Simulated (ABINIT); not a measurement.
**MgO (P6_3mc): G0W0 with ABINIT, start to end**

Aim: the G0W0 gap of MgO (P6_3mc) on PBEsol, step by step.

Method: PBEsol and many-body steps on it, plane waves, in ABINIT 10.8.3.

**1. Starting point**

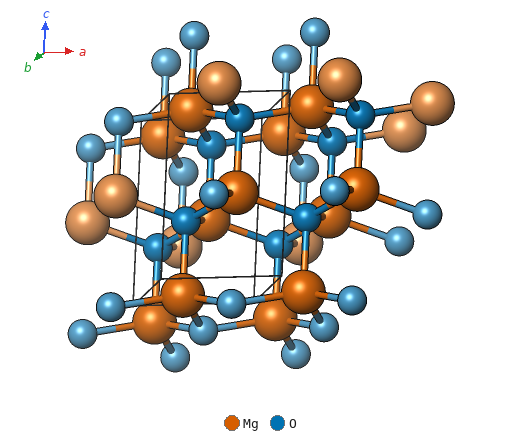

The cell as given, from a free direction (magnesium orange, oxygen blue). 2×2×1 cells are drawn. Some periodic images of atoms are drawn too.

As a file:

```cif
data_structure
_symmetry_space_group_name_H-M 'P 1'
_symmetry_Int_Tables_number 1
_cell_length_a 3.3078
_cell_length_b 3.3078
_cell_length_c 4.9829
_cell_angle_alpha 90.000
_cell_angle_beta 90.000
_cell_angle_gamma 120.000
_cell_volume 47.22
loop_
_atom_site_label
_atom_site_type_symbol
_atom_site_fract_x
_atom_site_fract_y
_atom_site_fract_z
_atom_site_occupancy
Mg1 Mg 0.33333 0.66667 0.00216 1
Mg2 Mg 0.66667 0.33333 0.50216 1
O3 O 0.33333 0.66667 0.40244 1
O4 O 0.66667 0.33333 0.90244 1
```

The cell and positions are those that the Materials Project relaxed with its own functionals (PBE, PBE+U or r2SCAN), kept fixed. This is not the form that MgO usually takes at ambient conditions.

**2. Ground state**

This step: ABINIT 10.8.3; DFT, PBEsol, plane waves, norm-conserving pseudopotentials.

The ground-state density comes first.

The input, run.abi:

```
acell 3*1.0 Angstrom
rprim 
  3.307786986490 0.000000000027 0.000000000000
  -1.653893493269 2.864627560595 0.000000000000
  0.000000000000 0.000000000000 4.982881670000
ntypat 2
znucl 12 8
natom 4
typat 1 1 2 2
xred 
  0.333333333333 0.666666666667 0.002159740000
  0.666666666667 0.333333333333 0.502159740000
  0.333333333333 0.666666666667 0.402440260000
  0.666666666667 0.333333333333 0.902440260000
pp_dirpath "pseudos"
pseudos "Mg.upf, O.upf"
ecut 38
ngkpt 6 6 4
nshiftk 1
shiftk 0 0 0
kptopt 1
chksymbreak 0
nband 22
occopt 1
tolvrs 1e-10
nstep 60
prtwf 0
optforces 0
optstress 0
indata_prefix "in"
outdata_prefix "out"
tmpdata_prefix "tmp"
```

Launch:

```sh
$ OMP_NUM_THREADS=1 mpirun -n 4 abinit run.abi > log
```

Numbers of over 12 decimals in the logs are rounded to 6 here.

Output:

```text
.Version 10.8.3 of ABINIT. v10.8.2 released Aug 2026.

 Symmetries : space group P6_3 m c (#186); Bravais hP (primitive hexag.)
================================================================================
 Values of the parameters that define the memory need of the present run
     intxc =       0    ionmov =       0      iscf =       7    lmnmax =       5
     lnmax =       5     mgfft =      54  mpssoang =       3    mqgrid =    3001
     natom =       4  nloc_mem =       1    nspden =       1   nspinor =       1
    nsppol =       1      nsym =      12    n1xccc =    2501    ntypat =       2
    occopt =       1   xclevel =       2
-    mband =          22        mffmem =           1         mkmem =           6
       mpw =        3588          nfft =       69984          nkpt =          21
================================================================================
  Rough estimation (10% accuracy) of disk space for files :
================================================================================

--------------------------------------------------------------------------------
------------- Echo of variables that govern the present computation ------------
--------------------------------------------------------------------------------
 -outvars: echo values of preprocessed input variables --------
            acell      1.8897261259E+00  1.8897261259E+00  1.8897261259E+00 Bohr

      chksymbreak           0
             ecut      3.80000000E+01 Hartree
-          fftalg         312

              ixc     -116133
              kpt      0.00000000E+00  0.00000000E+00  0.00000000E+00
                       1.66666667E-01  0.00000000E+00  0.00000000E+00
                       3.33333333E-01  0.00000000E+00  0.00000000E+00
                       5.00000000E-01  0.00000000E+00  0.00000000E+00
                       1.66666667E-01  1.66666667E-01  0.00000000E+00
                       3.33333333E-01  1.66666667E-01  0.00000000E+00
                       3.33333333E-01  3.33333333E-01  0.00000000E+00
                       0.00000000E+00  0.00000000E+00  2.50000000E-01
                       1.66666667E-01  0.00000000E+00  2.50000000E-01
   [... 10 further rows ...]
                       3.33333333E-01  1.66666667E-01  5.00000000E-01
                       3.33333333E-01  3.33333333E-01  5.00000000E-01
         kptrlatt        6    0    0      0    6    0      0    0    4
          kptrlen      3.75048689E+01
P           mkmem           6
            natom           4
            nband          22
            ngfft          36      36      54
             nkpt          21
            nstep          60
             nsym          12
           ntypat           2
              occ      2.000000  2.000000  2.000000  2.000000  2.000000  2.000000
                       2.000000  2.000000  2.000000  2.000000  2.000000  2.000000
                       2.000000  2.000000  2.000000  2.000000  0.000000  0.000000
                       0.000000  0.000000  0.000000  0.000000
        optforces           0
        optstress           0
            prtwf           0
            rprim      3.3077869865E+00  2.7000000000E-11  0.0000000000E+00
[...]
spgroup         186

           tolvrs      1.00000000E-10

             xred      3.3333333333E-01  6.6666666667E-01  2.1597400000E-03
[...]
znucl       12.00000    8.00000

================================================================================

 chkinp: Checking input parameters for consistency.

================================================================================
== DATASET  1 ==================================================================
-   mpi_nproc: 4, omp_nthreads: 1 (-1 if OMP is not activated)

--- !DatasetInfo
iteration_state: {dtset: 1, }
dimensions: {natom: 4, nkpt: 21, mband: 22, nsppol: 1, nspinor: 1, nspden: 1, mpw: 3588, }
cutoff_energies: {ecut:  38.0, pawecutdg:  -1.0, }
electrons: {nelect:   3.20000000E+01, charge:   0.00000000E+00, occopt:   1.00000000E+00, tsmear:   1.00000000E-02, }

 Real(R)+Recip(G) space primitive vectors, cartesian coordinates (Bohr,Bohr^-1):
 R(1)=  6.2508115  0.0000000  0.0000000  G(1)=  0.1599792  0.0923641  0.0000000
 R(2)= -3.1254057  5.4133615  0.0000000  G(2)=  0.0000000  0.1847281  0.0000000
 R(3)=  0.0000000  0.0000000  9.4162817  G(3)=  0.0000000  0.0000000  0.1061990
 Unit cell volume ucvol=  3.1862722E+02 bohr^3
 Angles (23,13,12)=  9.00000000E+01  9.00000000E+01  1.20000000E+02 degrees

 getcut: wavevector=  0.0000  0.0000  0.0000  ngfft=  36  36  54
         ecut(hartree)=     38.000   => boxcut(ratio)=   2.06660

--- Pseudopotential description ------------------------------------------------
- Mg Generated using ONCVPSP code by D. R. Hamann
- 12.00000  10.00000  180301                  znucl, zion, pspdat
12 -116133 1 -1 1510                          pspcod,pspxc,lmax,lloc,mmax
     nproj     2     2     0
  pspatm : epsatm=    9.18226799
         --- l  ekb(1:nproj) -->
[...]
pspatm: atomic psp has been read  and splines computed

- O Generated using ONCVPSP code by D. R. Hamann
-  8.00000   6.00000  180301                  znucl, zion, pspdat
12 -116133 2 -1 936                           pspcod,pspxc,lmax,lloc,mmax
     nproj     2     2     1
  pspatm : epsatm=    6.22910120
         --- l  ekb(1:nproj) -->
[...]
2   -1.335834
 pspatm: atomic psp has been read  and splines computed

   9.86327628E+02                                ecore*ucvol(ha*bohr**3)
--------------------------------------------------------------------------------

_setup2: Arith. and geom. avg. npw (full set) are    3564.771    3564.762

================================================================================

--- !BeginCycle
iteration_state: {dtset: 1, }
solver: {iscf: 7, nstep: 60, nline: 4, wfoptalg: 0, }
tolerances: {tolvrs: 1.00E-10, }

     iter   Etot(hartree)      deltaE(h)  residm     vres2
 ETOT  1  -151.45904139449    -1.515E+02 1.411E-01 8.507E+02
 ETOT  2  -151.45097332825     8.068E-03 1.166E-02 1.006E+03
 ETOT  3  -151.80292105416    -3.519E-01 1.010E-02 1.220E+01
 ETOT  4  -151.80654026092    -3.619E-03 1.328E-03 2.756E-01
 ETOT  5  -151.80656176708    -2.151E-05 5.158E-04 4.804E-02
 ETOT  6  -151.80657137005    -9.603E-06 3.499E-04 2.353E-03
 ETOT  7  -151.80657181473    -4.447E-07 1.015E-04 2.929E-05
 ETOT  8  -151.80657182419    -9.458E-09 1.247E-04 2.368E-06
 ETOT  9  -151.80657182455    -3.637E-10 2.645E-05 1.115E-07
 ETOT 10  -151.80657182458    -3.124E-11 4.217E-05 5.525E-10
 ETOT 11  -151.80657182458     1.791E-12 1.070E-05 2.856E-11

 At SCF step   11       vres2   =  2.86E-11 < tolvrs=  1.00E-10 =>converged.

--- !ResultsGS
iteration_state: {dtset: 1, }
comment   : Summary of ground state results
lattice_vectors:
- [  6.2508115,   0.0000000,   0.0000000, ]
- [ -3.1254057,   5.4133615,   0.0000000, ]
- [  0.0000000,   0.0000000,   9.4162817, ]
lattice_lengths: [   6.25081,    6.25081,    9.41628, ]
lattice_angles: [ 90.000,  90.000, 120.000, ] # degrees, (23, 13, 12)
lattice_volume:   3.1862722E+02
convergence: {deltae:  1.791E-12, res2:  2.856E-11, residm:  1.070E-05, diffor:  0.000E+00, }
etotal    :  -1.51806572E+02
entropy   :   0.00000000E+00
fermie    :   8.30057598E-02
cartesian_stress_tensor: null
pressure_GPa: null
xred      :
- [  3.3333E-01,   6.6667E-01,   2.1597E-03, Mg]
- [  6.6667E-01,   3.3333E-01,   5.0216E-01, Mg]
- [  3.3333E-01,   6.6667E-01,   4.0244E-01,  O]
- [  6.6667E-01,   3.3333E-01,   9.0244E-01,  O]
cartesian_forces: null
force_length_stats: {min: null, max: null, mean: null, }

 Integrated electronic density in atomic spheres:
 ------------------------------------------------
 Atom  Sphere_radius  Integrated_density
[...]
4        2.00000          6.26762334
================================================================================

 ----iterations are completed or convergence reached----

 Mean square residual over all n,k,spin=   57.487E-09; max=  10.704E-06
 reduced coordinates (array xred) for    4 atoms
       0.333333333333      0.666666666667      0.002159740000
       0.666666666667      0.333333333333      0.502159740000
       0.333333333333      0.666666666667      0.402440260000
       0.666666666667      0.333333333333      0.902440260000
 rms dE/dt=  0.0000E+00; max dE/dt=  0.0000E+00; dE/dt below (all hartree)
    1       0.000000000000      0.000000000000      0.000000000000
    2       0.000000000000      0.000000000000      0.000000000000
    3       0.000000000000      0.000000000000      0.000000000000
    4       0.000000000000      0.000000000000      0.000000000000

 cartesian coordinates (angstrom) at end:
    1     -1.6e-11     1.909752     0.010762
    2      1.653893     0.954876     2.502203
    3     -1.6e-11     1.909752     2.005312
    4      1.653893     0.954876     4.496753
 length scales=  1.889726125908  1.889726125908  1.889726125908 bohr
              =  1.000000000000  1.000000000000  1.000000000000 angstroms
 prteigrs : about to open file out_EIG
 Fermi (or HOMO) energy (hartree) =   0.08301   Average Vxc (hartree)=  -0.37585
 Eigenvalues (hartree) for nkpt=  21  k points:
 kpt#   1, nband= 22, wtk=  0.00694, kpt=  0.0000  0.0000  0.0000 (reduced coord)
  -2.54541   -2.54524   -1.33386   -1.33203   -1.33169   -1.33169   -1.33135   -1.33135
  -0.51013   -0.47903   -0.03885    0.05403    0.05403    0.06667    0.06667    0.08301
   0.20666    0.39239    0.45845    0.59763    0.59763    0.66826
 prteigrs : prtvol=0 or 1, do not print more k-points.

--- !EnergyTerms
iteration_state     : {dtset: 1, }
comment             : Components of total free energy in Hartree
kinetic             :  9.03335428210276E+01
hartree             :  4.94807355857032E+01
xc                  : -2.40310660687747E+01
Ewald energy        : -8.35302083942087E+01
psp_core            :  3.09555355590905E+00
local_psp           : -1.45572690320168E+02
non_local_psp       : -4.15824390040710E+01
total_energy        : -1.51806571824582E+02
total_energy_eV     : -4.13086726059697E+03
band_energy         : -2.77737050377900E+01

== END DATASET(S) ==============================================================
================================================================================

 -outvars: echo values of variables after computation  --------
           etotal     -1.5180657182E+02
            nband          22
             nkpt          21
          spgroup         186
 [... the other variables as echoed above ...]

 Calculation completed.
```

Run time: 17 s. Hardware: 4 MPI ranks of Arm Neoverse V2, shared host; peak memory 0.31 GiB; 66 s of CPU time.

Numbers from this step:

```yaml
total_energy: -4130.8673 eV
gap: 3.365 eV
k_of_the_valence_top: 0, 0, 0
k_of_the_conduction_bottom: 0, 0, 0
least_direct_gap: 3.365 eV
```

The gap is direct, at Γ.

[end of part 1 of 3]

[Paths, hosts, dates, memory and timing lines, banners, echoed tables and standing remarks are left out of the program output.]

[Logs are printed without paths, hosts, clocks, repeated set-up lines and the standing remarks that a program may print on its own settings, such as how far it seeks lower states.]

[Runs of the session that timed out or met a known fault of the program may be left out.]

[Hosts, paths, dates, database ids (printed as entryN), source tags and the programs' standing remarks are cut or masked in the printed files.]

[G0W0 gaps are taken among the corrected bands and points alone; a level outside them can change the order at an edge.]

[Where the unnamed code stands beside ABINIT at settings called matched, ABINIT's density can come from a denser mesh and the files from another edition; pairs whose starting gaps differed by over 0.03 eV were left out, so agreement reads better than it is.]
